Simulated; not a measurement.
# Ge on the Ga site in GaBO₃: how the atoms around it move

Ge on the Ga site in GaBO₃, a crystal with space group R3̄c: charge state +1, in a supercell of 80 atoms. The atoms were relaxed with PBEsol.

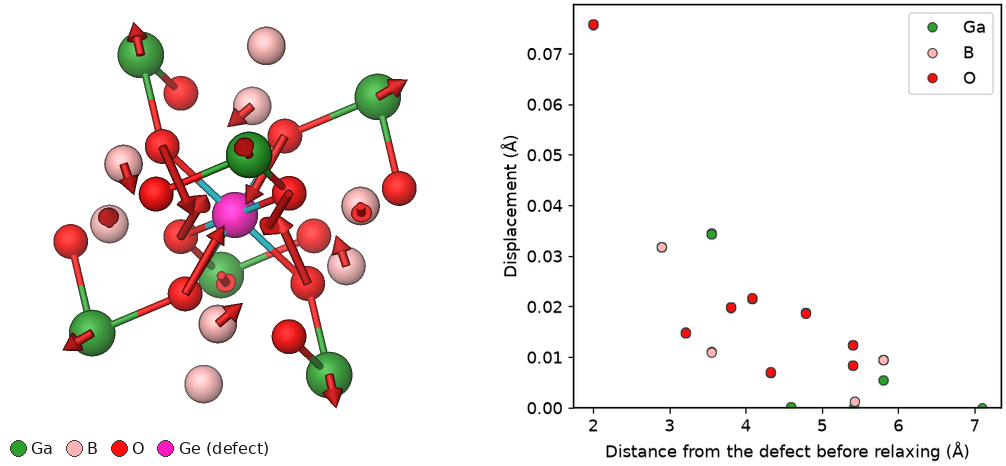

Left: the surroundings of the defect before relaxing, with arrows 20 times as long as the displacements. Right: how far each other atom moves.

The nearest neighbours of the Ge atom are six O. Their distance from it shrinks from 1.99 to 1.92 Å on average. The largest displacement of another atom is 0.08 Å; beyond 4.6 Å, half the shortest distance between a defect and its periodic image, no atom moves by more than 0.02 Å.

The run (relaxation of atoms, PBEsol, Ga15GeB16O48, 80 atoms, charge +1, k-mesh 1×1×1, cutoff 420 eV) took 55 s on 4 threads of Arm Neoverse V2, shared host.
